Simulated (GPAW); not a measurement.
# The Si K absorption edge of WSi₂, by direction of the field

WSi₂, tetragonal, space group I4/mmm (No. 139), with a = 3.214 Å and c = 7.830 Å. The nearest neighbours of the Si atom in question are nine Si at 2.59 to 3.21 Å and five W at 2.62 Å. The Si K edge was computed with PBE in GPAW, from dipole transitions into the empty bands. One of the 27 atoms of the repeated cell carries a core hole, and the excited electron sits in the lowest empty state. Each line is drawn as a Gaussian of 0.9 eV full width that widens to 3.5 eV at 25 eV.

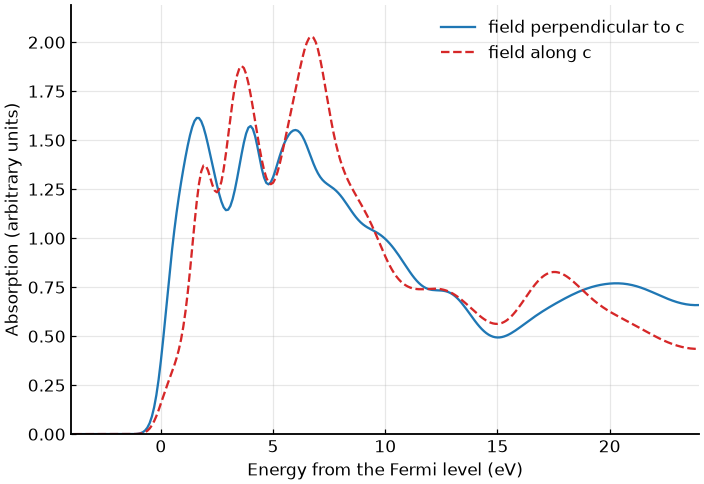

The highest maximum belongs to the field along c, at 6.7 eV; the curve for the field perpendicular to c peaks at 1.6 eV with 80 % of that height. At a K edge the field picks out the empty p states that point along it, so the difference shows how these are oriented. The curves are means over the equivalent atoms of the cell. With holes 7.8 Å apart the shape may not be converged with the size of the cell.

Run times and hardware (GPAW, PBE, Si2W, cutoff 430 eV), all on 4 MPI ranks of Arm Neoverse V2, shared host:

| run | atoms | k-mesh | spectrum's k-mesh | empty bands | core hole | wall time |
| --- | --- | --- | --- | --- | --- | --- |
| SCF | 3 | 11×11×11 | – | – | – | 14 s |
| core-level spectrum | 27 | 4×4×4 | 5×5×5 | 264 | XCH | 12 min |
